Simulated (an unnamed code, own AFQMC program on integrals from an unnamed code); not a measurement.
# GeNH (singlet): quantum Monte Carlo beside coupled cluster at distance Ge1–N2 = 5.534 Å, cc-pVDZ

How near does AFQMC come to the top of the ladder for GeNH (singlet)?

Method: cc-pVDZ, frozen cores; program: unnamed code, Gaussian basis, and an in-house AFQMC program on its integrals; all values are calculated.

To be run: PBE (unrestricted); r2SCAN (unrestricted); PBE0 (unrestricted); B3LYP (unrestricted); wB97M-V (unrestricted); B2PLYP (unrestricted); CCSD(T) on RHF; CCSDT(Q) on RHF; Phaseless AFQMC, CID trial on RHF; UHF; CCSD(T) on UHF; CCSDT(Q) on UHF; Phaseless AFQMC, CISD trial on UHF; Phaseless AFQMC, first-order trial on UHF; Phaseless AFQMC, CID trial on UHF.

16 further runs of the same task are left out: 1 for a known fault of the program, 15 that didn't finish.

### Step 1. The system

The geometry derives from a PBE0/def2-TZVP stationary point (not a proven minimum). One bond is set to the value named and the two fragments are kept rigid. No spin-orbit coupling is included. The filled d shell of Ge may be among the frozen orbitals whatever the setting's name suggests; the logs give the count.

3 atoms, charge 0, spin multiplicity 1.

Atoms are counted from 1 here; the program's logs count them from 0.

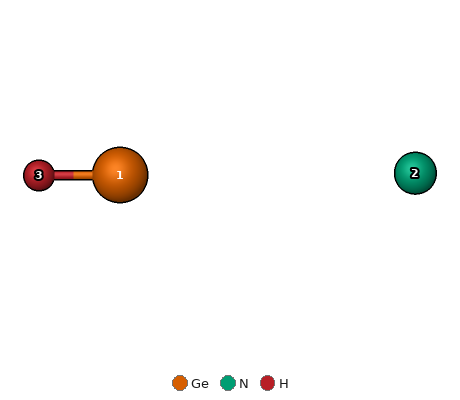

The geometry (germanium orange, nitrogen teal, hydrogen red); atoms are numbered from 1 in the order of the file.

### Step 2. PBE (unrestricted)

in.yaml

```yaml
crystal:
  periodic: [false, false, false]
  atoms:
    - {symbol: Ge, position_ang: [0.000000, 0.000000, 1.338092]}
    - {symbol: N, position_ang: [0.000000, 0.000000, -4.195908]}
    - {symbol: H, position_ang: [0.000000, 0.000000, 2.857815]}
basis:
  gaussian: {orbitals: cc-pVDZ}
magnetization: {spin_polarized: true, initial_magnetization: 0}
hamiltonian: {xc: {name: PBE}}
output: {orbitals: {seedname: orbitals}}
```

On the command line:

```
> dft run in.yaml --threads 1 --pin off --events-out ev --progress --plain --max-ram 1382MiB
```

Log, shortened:

```text
Functional definition: PBE
  name "PBE"
  cite "Perdew, Burke & Ernzerhof, Phys. Rev. Lett. 77, 3865 (1996) doi:10.1103/PhysRevLett.77.3865"
  parent pbe
[...]
507 factors; integrals over basis functions are off by at most 1.3e-3 eV
[...]
mean field -58005.15969674 eV, -2131.6503015457 hartree, gradient 3.1e-6 eV, S^2 2.001886; 27 other end points of the search recorded, 0 dependent functions left out
reference -58005.15972638 eV, -2131.6503026352 hartree; 20, 20 occupied and 26, 26 virtual orbitals, 507 factors
Total energy: -58005.15972638 eV, -2131.6503026352 hartree
```

Run time: 42 s. Hardware: 1 thread of Intel Xeon Platinum 8259CL at 2.50GHz (Skylake/Cascade Lake), shared host.

From the report: ⟨S²⟩ of the determinant 2.002 (pure singlet: 0.00). The determinant is far from a pure spin state, so its energy mixes those of several spin states (harmless only where they are near-degenerate, as at dissociation).

### Step 3. r2SCAN (unrestricted)

Edit in.yaml of step 2 so:

```diff
@@ -9,3 +9,2 @@
 magnetization: {spin_polarized: true, initial_magnetization: 0}
-hamiltonian: {xc: {name: PBE}}
-output: {orbitals: {seedname: orbitals}}
+hamiltonian: {xc: {name: r2SCAN}}
```

Same command.

Log, shortened:

```text
Functional definition: r2SCAN
  name "r2SCAN"
  cite "Furness, Kaplan, Ning, Perdew & Sun, J. Phys. Chem. Lett. 11, 8208 (2020) doi:10.1021/acs.jpclett.0c02405"
  cite "Furness, Kaplan, Ning, Perdew & Sun, J. Phys. Chem. Lett. 11, 9248 (2020) doi:10.1021/acs.jpclett.0c03077"
  parent r2scan
[...]
507 factors; integrals over basis functions are off by at most 1.3e-3 eV
[...]
mean field -58014.65855377 eV, -2131.9993781029 hartree, gradient 2.7e-6 eV, S^2 2.012238; 21 other end points of the search recorded, 0 dependent functions left out
reference -58014.65856361 eV, -2131.9993784649 hartree; 20, 20 occupied and 26, 26 virtual orbitals, 507 factors
Total energy: -58014.65856361 eV, -2131.9993784649 hartree
```

Run time: 75 s. Hardware: 1 thread of Intel Xeon Platinum 8259CL at 2.50GHz (Skylake/Cascade Lake), shared host.

From the report: ⟨S²⟩ of the determinant 2.012 (pure singlet: 0.00). The determinant is far from a pure spin state, so its energy mixes those of several spin states (harmless only where they are near-degenerate, as at dissociation).

### Step 4. PBE0 (unrestricted)

Edit in.yaml of step 3 so:

```diff
@@ -9,2 +9,3 @@
 magnetization: {spin_polarized: true, initial_magnetization: 0}
-hamiltonian: {xc: {name: r2SCAN}}
+hamiltonian: {xc: {name: PBE0}}
+output: {orbitals: {seedname: orbitals}}
```

Launched as before.

Log, shortened:

```text
Functional definition: PBE0
  name "PBE0"
  cite "Adamo & Barone, J. Chem. Phys. 110, 6158 (1999) doi:10.1063/1.478522"
  cite "Perdew, Burke & Ernzerhof, Phys. Rev. Lett. 77, 3865 (1996) doi:10.1103/PhysRevLett.77.3865"
  parent pbe
[...]
507 factors; integrals over basis functions are off by at most 1.3e-3 eV
[...]
mean field -58006.96082736 eV, -2131.7164918754 hartree, gradient 6.7e-6 eV, S^2 2.008454; 19 other end points of the search recorded, 0 dependent functions left out
reference -58006.96084952 eV, -2131.7164926898 hartree; 20, 20 occupied and 26, 26 virtual orbitals, 507 factors
Total energy: -58006.96084952 eV, -2131.7164926898 hartree
```

Run time: 37 s. Hardware: 1 thread of Intel Xeon Platinum 8259CL at 2.50GHz (Skylake/Cascade Lake), shared host.

From the report: ⟨S²⟩ of the determinant 2.008 (pure singlet: 0.00). The determinant is far from a pure spin state, so its energy mixes those of several spin states (harmless only where they are near-degenerate, as at dissociation).

### Step 5. B3LYP (unrestricted)

Edit in.yaml of step 4 so:

```diff
@@ -9,3 +9,2 @@
 magnetization: {spin_polarized: true, initial_magnetization: 0}
-hamiltonian: {xc: {name: PBE0}}
-output: {orbitals: {seedname: orbitals}}
+hamiltonian: {xc: {name: B3LYP}}
```

Launched as before.

Log, shortened:

```text
Functional definition: B3LYP
  name "B3LYP"
  cite "Stephens, Devlin, Chabalowski & Frisch, J. Phys. Chem. 98, 11623 (1994) doi:10.1021/j100096a001"
  cite "Becke, Phys. Rev. A 38, 3098 (1988) doi:10.1103/PhysRevA.38.3098"
  cite "Lee, Yang & Parr, Phys. Rev. B 37, 785 (1988) doi:10.1103/PhysRevB.37.785"
  cite "Vosko, Wilk & Nusair, Can. J. Phys. 58, 1200 (1980) doi:10.1139/p80-159"
[...]
507 factors; integrals over basis functions are off by at most 1.3e-3 eV
[...]
mean field -58017.21925254 eV, -2132.0934820474 hartree, gradient 2.7e-6 eV, S^2 2.006254; 16 other end points of the search recorded, 0 dependent functions left out
reference -58017.21945963 eV, -2132.0934896575 hartree; 20, 20 occupied and 26, 26 virtual orbitals, 507 factors
Total energy: -58017.21945963 eV, -2132.0934896575 hartree
```

It took 42 s on 1 thread of Intel Xeon Platinum 8259CL at 2.50GHz (Skylake/Cascade Lake), shared host.

From the report: ⟨S²⟩ of the determinant 2.006 (pure singlet: 0.00). The determinant is far from a pure spin state, so its energy mixes those of several spin states (harmless only where they are near-degenerate, as at dissociation).

### Step 6. wB97M-V (unrestricted)

Edit in.yaml of step 5 so:

```diff
@@ -9,2 +9,3 @@
 magnetization: {spin_polarized: true, initial_magnetization: 0}
-hamiltonian: {xc: {name: B3LYP}}
+hamiltonian: {xc: {name: wB97M-V}}
+output: {orbitals: {seedname: orbitals}}
```

The command is unchanged.

Log, shortened:

```text
Functional definition: wB97M-V
  name "wB97M-V"
  cite "Mardirossian & Head-Gordon, J. Chem. Phys. 144, 214110 (2016) doi:10.1063/1.4952647"
  cite "Becke, J. Chem. Phys. 107, 8554 (1997) doi:10.1063/1.475007"
  cite "Vydrov & Van Voorhis, J. Chem. Phys. 133, 244103 (2010) doi:10.1063/1.3521275"
  # Of w^i u^j: cxij and so on, Table III.
[...]
  gx(w, u) = 1 - cx + cx01*u + cx10*w
  gss(w, u) = css00 + css04*u^4 + css10*w + css20*w^2 + css43*w^4*u^3
  gos(w, u) = cos00 + cos10*w + (cos20 + cos21*u)*w^2 + (cos60 + cos61*u)*w^6
[...]
      + integral(e_c_pw_mod_opposite_spin*gos(b97_w_opposite, b97_u_opposite)) + vv10(b, c)
507 factors; integrals over basis functions are off by at most 1.3e-3 eV
132 factors; integrals over basis functions are off by at most 1.8e-5 eV
[...]
mean field -58011.88263941 eV, -2131.8973651321 hartree, gradient 3.4e-6 eV, S^2 2.004825; 7 other end points of the search recorded, 0 dependent functions left out
reference -58011.88267224 eV, -2131.8973663384 hartree; 20, 20 occupied and 26, 26 virtual orbitals, 507 factors
Total energy: -58011.88267224 eV, -2131.8973663384 hartree
```

Run time: 2.2 min. Hardware: 1 thread of Intel Xeon Platinum 8259CL at 2.50GHz (Skylake/Cascade Lake), shared host.

From the report: ⟨S²⟩ of the determinant 2.005 (pure singlet: 0.00). The determinant is far from a pure spin state, so its energy mixes those of several spin states (harmless only where they are near-degenerate, as at dissociation).

### Step 7. B2PLYP (unrestricted)

Edit in.yaml of step 6 so:

```diff
@@ -9,3 +9,3 @@
 magnetization: {spin_polarized: true, initial_magnetization: 0}
-hamiltonian: {xc: {name: wB97M-V}}
-output: {orbitals: {seedname: orbitals}}
+hamiltonian: {xc: {name: B2PLYP}}
+correlation: {electrons: outside_noble_gas}
```

Launched as before.

Log, shortened:

```text
Functional definition: B2PLYP
  name "B2PLYP"
  cite "Grimme, J. Chem. Phys. 124, 034108 (2006) doi:10.1063/1.2148954"
  cite "Becke, Phys. Rev. A 38, 3098 (1988) doi:10.1103/PhysRevA.38.3098"
  cite "Lee, Yang & Parr, Phys. Rev. B 37, 785 (1988) doi:10.1103/PhysRevB.37.785"
[...]
507 factors; integrals over basis functions are off by at most 1.3e-3 eV
[...]
mean field -58002.05014753 eV, -2131.5360277202 hartree, gradient 1.1e-11 eV, S^2 2.010995; 14 other end points of the search recorded, 0 dependent functions left out
15 core orbitals not correlated: weight in the atoms' cores, before any rotation towards them, 0.999 or more for the frozen orbitals, at most 0.000 for the correlated occupied ones
reference -58002.05027938 eV, -2131.5360325654 hartree; 5, 5 occupied and 26, 26 virtual orbitals, 507 factors
second order -4.26283359 eV of doubles, -0.00000000 eV of singles
Total energy: -58003.20124445 eV, -2131.5783297515 hartree
```

Wall time 71 s (1 thread of Intel Xeon Platinum 8259CL at 2.50GHz (Skylake/Cascade Lake), shared host).

From the report: ⟨S²⟩ of the determinant 2.011 (pure singlet: 0.00). The determinant is far from a pure spin state, so its energy mixes those of several spin states (harmless only where they are near-degenerate, as at dissociation).

### Step 8. CCSD(T) on RHF

Edit in.yaml of step 7 so:

```diff
@@ -8,4 +8,3 @@
   gaussian: {orbitals: cc-pVDZ}
-magnetization: {spin_polarized: true, initial_magnetization: 0}
-hamiltonian: {xc: {name: B2PLYP}}
-correlation: {electrons: outside_noble_gas}
+magnetization: {spin_polarized: false}
+correlation: {method: ccsd_t, electrons: outside_noble_gas, hamiltonian_folder: ham}
```

The command is unchanged.

Log, shortened:

```text
Functional definition: HF
  name "HF"
  cite "Fock, Z. Phys. 61, 126 (1930) doi:10.1007/BF01340294"
  parent pbe
[...]
507 factors; integrals over basis functions are off by at most 1.3e-3 eV
[...]
mean field -57958.01384939 eV, -2129.9177236122 hartree, gradient 1.4e-6 eV, S^2 0.000000; 28 other end points of the search recorded, 0 dependent functions left out; unrestricted orbitals would lower it
[...]
determinant -57958.01384939 eV, -2129.9177236122 hartree, with singles and doubles -57966.53794818 eV, -2130.2309784649 hartree
determinant -57958.01355285 eV, -2129.9177127147 hartree, with singles and doubles -57966.53521517 eV, -2130.2308780286 hartree
determinant -57958.00808026 eV, -2129.9175116007 hartree, with singles and doubles -57966.52916298 eV, -2130.2306556148 hartree
determinant -57957.99024387 eV, -2129.9168561254 hartree, with singles and doubles -57966.54317419 eV, -2130.2311705172 hartree
[...]
determinant -57957.98335873 eV, -2129.9166031011 hartree, with singles and doubles -57967.89517569 eV, -2130.2808556562 hartree
determinant -57957.96491083 eV, -2129.9159251535 hartree, with singles and doubles -57967.90103125 eV, -2130.2810708440 hartree
[...]
unrestricted determinant -57965.96456631 eV, -2130.2099070699 hartree, S^2 3.0087
15 core orbitals not correlated: weight in the atoms' cores, before any rotation towards them, 1.000 or more for the frozen orbitals, at most 0.000 for the correlated occupied ones
reference -57958.01384939 eV, -2129.9177236122 hartree; 5, 5 occupied and 26, 26 virtual orbitals, 507 factors
second order -9.41909967 eV of doubles, -0.00000000 eV of singles
cycle   1  -6.36911848 eV  change    -1.8e0 eV  update   1.6e-1
[...]
cycle  32  -9.88639897 eV  change   -3.5e-6 eV  update   9.3e-7
perturbative correction -1.96874495 eV, -0.0723500425 hartree
WARN: these amplitudes may be one of several solutions (largest doubles amplitude 0.96, level shift 11.38 eV)
WARN: in the space of 8 natural orbitals, full CI finds another state of this spin 0.090 eV below this run's state, or below the method's energy where it doesn't find this run's state
Total energy: -57969.86899330 eV, -2130.3533921154 hartree
```

It took 24 s on 1 thread of Intel Xeon Platinum 8259CL at 2.50GHz (Skylake/Cascade Lake), shared host.

From the report: correlation -11.8551 eV; T1 0.106; largest double amplitude 0.96. The report flags that the cluster equations may have other roots.

This run also writes the integrals to the folder ham.

### Step 9. CCSDT(Q) on RHF

Edit in.yaml of step 8 so:

```diff
@@ -9,2 +9,2 @@
 magnetization: {spin_polarized: false}
-correlation: {method: ccsd_t, electrons: outside_noble_gas, hamiltonian_folder: ham}
+correlation: {method: ccsdt_q, electrons: outside_noble_gas}
```

Launched as before.

Log, shortened:

```text
Functional definition: HF
  name "HF"
  cite "Fock, Z. Phys. 61, 126 (1930) doi:10.1007/BF01340294"
  parent pbe
[...]
814 factors; integrals over basis functions are off by at most 1.5e-7 eV
[...]
mean field -57958.01388636 eV, -2129.9177249709 hartree, gradient 1.4e-6 eV, S^2 0.000000; 27 other end points of the search recorded, 0 dependent functions left out; unrestricted orbitals would lower it
[...]
determinant -57958.01388636 eV, -2129.9177249709 hartree, with singles and doubles -57966.53798986 eV, -2130.2309799967 hartree
determinant -57958.01359011 eV, -2129.9177140839 hartree, with singles and doubles -57966.53525449 eV, -2130.2308794736 hartree
determinant -57958.00811880 eV, -2129.9175130171 hartree, with singles and doubles -57966.52920741 eV, -2130.2306572476 hartree
determinant -57957.99027893 eV, -2129.9168574139 hartree, with singles and doubles -57966.54321370 eV, -2130.2311719693 hartree
[...]
determinant -57957.98339680 eV, -2129.9166045004 hartree, with singles and doubles -57967.89522274 eV, -2130.2808573850 hartree
determinant -57957.96494549 eV, -2129.9159264270 hartree, with singles and doubles -57967.90107293 eV, -2130.2810723756 hartree
unrestricted determinant -57965.96460372 eV, -2130.2099084448 hartree, S^2 3.0087
15 core orbitals not correlated: weight in the atoms' cores, before any rotation towards them, 1.000 or more for the frozen orbitals, at most 0.000 for the correlated occupied ones
reference -57958.01388636 eV, -2129.9177249709 hartree; 5, 5 occupied and 26, 26 virtual orbitals, 814 factors
second order -9.41912182 eV of doubles, -0.00000000 eV of singles
cycle   1  -6.36912789 eV  change    -1.8e0 eV  update   1.6e-1
[...]
cycle 122  -11.03318804 eV  change    2.3e-9 eV  update   9.9e-8
perturbative correction -0.05930902 eV, -0.0021795662 hartree
WARN: these amplitudes may be one of several solutions (largest doubles amplitude 1.13, level shift 11.38 eV)
Total energy: -57969.10638342 eV, -2130.3253667190 hartree
```

It took 45 s on 1 thread of Intel Xeon Platinum 8259CL at 2.50GHz (Skylake/Cascade Lake), shared host.

From the report: correlation -11.0925 eV; T1 0.117; largest double amplitude 1.13. The report flags that the cluster equations may have other roots.

### Step 10. Phaseless AFQMC, CID trial on RHF (settings varied)

It reads the integrals that the CCSD(T) run on this determinant wrote.

On the command line:

```
> afqmc ham --method phaseless --trial cid --walkers 2 --populations 1 --least-time 40 --time-step 0.04 --steps-per-block 50 --equilibration-blocks 5 --max-blocks 30 --target-error 0.00152 --factor-cut 1e-05 --seed 28 --release-times 0.2,0.4 --release-step 0.1 --release-every 1 --taylor-order 6
```

Log:

```text
orbitals 31  electrons 5 5  factors 196 of 507
reference energy -2129.91772361 Eh
CCSD correlation -0.36331714 Eh in 24 cycles, weight of the determinant in the CISD state 0.4345
energy of the start -2130.293562 Eh
 block  time / (1/Eh)  mean weight  energy / Eh
     1     2.000  0.9545  -2130.371644
     2     4.000  1.0624  -2130.346670
     3     6.000  0.9917  -2130.314212
     4     8.000  0.9048  -2130.115856
     5    10.000  0.9138  -2130.402229
     6    12.000  1.0214  -2130.067433
     7    14.000  1.0386  -2130.354452
     8    16.000  0.9175  -2130.355393
     9    18.000  0.9537  -2130.280967
    10    20.000  1.1054  -2130.350739
    11    22.000  1.0314  -2130.074813
    12    24.000  1.1314  -2130.200343
    13    26.000  1.0267  -2130.241631
    14    28.000  1.0419  -2130.318522
    15    30.000  1.0408  -2130.317846
    16    32.000  0.9337  -2130.185057
    17    34.000  0.4795  -2130.102005
    18    36.000  1.0852  -2130.359670
    19    38.000  1.0278  -2130.303178
    20    40.000  1.0154  -2130.293789
    21    42.000  0.9290  -2130.217486
    22    44.000  0.9196  -2130.340910
    23    46.000  1.0396  -2130.353742
    24    48.000  0.8417  -2130.541661
    25    50.000  1.0812  -2130.181167
    26    52.000  0.9777  -2130.284605
    27    54.000  0.9786  -2130.219989
    28    56.000  1.2041  -2130.270844
    29    58.000  0.9874  -2130.376546
    30    60.000  1.1034  -2130.222496
    31    62.000  1.0150  -2130.228702
    32    64.000  1.1430  -2130.223337
    33    66.000  1.0651  -2130.275064
    34    68.000  1.0650  -2130.289147
    35    70.000  1.0311  -2130.069414
blocks merged  error / Eh  count
     1  0.018221  30
     2  0.015474  15
released: time / (1/Eh)  energy / Eh  error  mean overlap
  0.20  -2130.284583  0.018910  1.0083
  0.40  -2130.278333  0.028914  0.9957
energy -2130.264198 +/- 0.018221 Eh
```

Energy -57967.4419 ± 0.4958 eV. The run doesn't count as converged. Caveats: constraint bias not in the error; error not settled; error above the target; lower state; other roots.

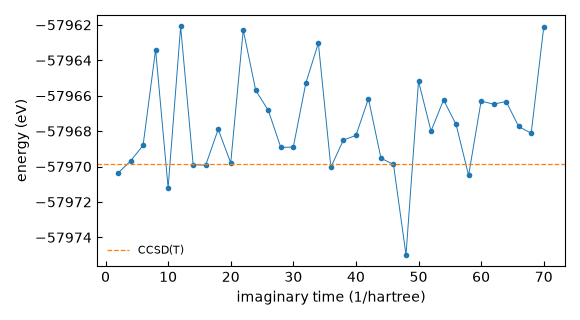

Block energies along the walk.

### Step 11. UHF

Edit in.yaml of step 9 so:

```diff
@@ -8,3 +8,4 @@
   gaussian: {orbitals: cc-pVDZ}
-magnetization: {spin_polarized: false}
-correlation: {method: ccsdt_q, electrons: outside_noble_gas}
+magnetization: {spin_polarized: true, initial_magnetization: 0}
+hamiltonian: {xc: hf}
+output: {orbitals: {seedname: orbitals}}
```

On the command line:

```
> dft run in.yaml --threads 1 --pin off --events-out ev --progress --plain --max-ram 1382MiB
```

Log, shortened:

```text
Functional definition: HF
  name "HF"
  cite "Fock, Z. Phys. 61, 126 (1930) doi:10.1007/BF01340294"
  parent pbe
[...]
507 factors; integrals over basis functions are off by at most 1.3e-3 eV
[...]
mean field -57965.96456631 eV, -2130.2099070699 hartree, gradient 2.7e-6 eV, S^2 3.008690; 7 other end points of the search recorded, 0 dependent functions left out
reference -57965.96456631 eV, -2130.2099070699 hartree; 20, 20 occupied and 26, 26 virtual orbitals, 507 factors
Total energy: -57965.96456631 eV, -2130.2099070699 hartree
```

It took 9 s on 1 thread of Intel Xeon Platinum 8259CL at 2.50GHz (Skylake/Cascade Lake), shared host.

From the report: ⟨S²⟩ of the determinant 3.009 (pure singlet: 0.00). The determinant is far from a pure spin state, so its energy mixes those of several spin states (harmless only where they are near-degenerate, as at dissociation).

### Step 12. CCSD(T) on UHF

Edit in.yaml of step 11 so:

```diff
@@ -9,3 +9,2 @@
 magnetization: {spin_polarized: true, initial_magnetization: 0}
-hamiltonian: {xc: hf}
-output: {orbitals: {seedname: orbitals}}
+correlation: {method: ccsd_t, electrons: outside_noble_gas, hamiltonian_folder: ham}
```

Same command.

Log, shortened:

```text
Functional definition: HF
  name "HF"
  cite "Fock, Z. Phys. 61, 126 (1930) doi:10.1007/BF01340294"
  parent pbe
[...]
507 factors; integrals over basis functions are off by at most 1.3e-3 eV
[...]
mean field -57965.96456631 eV, -2130.2099070699 hartree, gradient 2.7e-6 eV, S^2 3.008690; 38 other end points of the search recorded, 0 dependent functions left out
determinant -57965.96456631 eV, -2130.2099070699 hartree, with singles and doubles -57970.04194898 eV, -2130.3597481194 hartree
determinant -57965.45358006 eV, -2130.1911286715 hartree, with singles and doubles -57970.70676321 eV, -2130.3841795915 hartree
determinant -57965.45357590 eV, -2130.1911285186 hartree, with singles and doubles -57970.70499194 eV, -2130.3841144988 hartree
determinant -57965.45356868 eV, -2130.1911282532 hartree, with singles and doubles -57970.70678203 eV, -2130.3841802831 hartree
[...]
determinant -57963.08406647 eV, -2130.1040506534 hartree, with singles and doubles -57968.39499356 eV, -2130.2992236238 hartree
determinant -57963.07505601 eV, -2130.1037195250 hartree, with singles and doubles -57968.26910517 eV, -2130.2945973110 hartree
determinant -57958.00808026 eV, -2129.9175116007 hartree, with singles and doubles -57967.89708400 eV, -2130.2809257852 hartree
15 core orbitals not correlated: weight in the atoms' cores, before any rotation towards them, 0.999 or more for the frozen orbitals, at most 0.000 for the correlated occupied ones
reference -57965.96456631 eV, -2130.2099070699 hartree; 5, 5 occupied and 26, 26 virtual orbitals, 507 factors
second order -3.21045353 eV of doubles, -0.00000000 eV of singles
cycle   1  -4.07804617 eV  change   -9.7e-6 eV  update   3.5e-6
cycle   2  -4.07805222 eV  change   -6.1e-6 eV  update   2.1e-6
perturbative correction -0.05295746 eV, -0.0019461508 hartree
Total energy: -57970.09557599 eV, -2130.3617188755 hartree
```

Wall time 45 s (1 thread of Intel Xeon Platinum 8259CL at 2.50GHz (Skylake/Cascade Lake), shared host).

From the report: ⟨S²⟩ of the determinant 3.009 (pure singlet: 0.00); correlation -4.1310 eV; T1 0.017; largest double amplitude 0.07. The determinant is far from a pure spin state, so its energy mixes those of several spin states (harmless only where they are near-degenerate, as at dissociation).

This run also writes the integrals to the folder ham.

(Continued in part 2 of 2.)
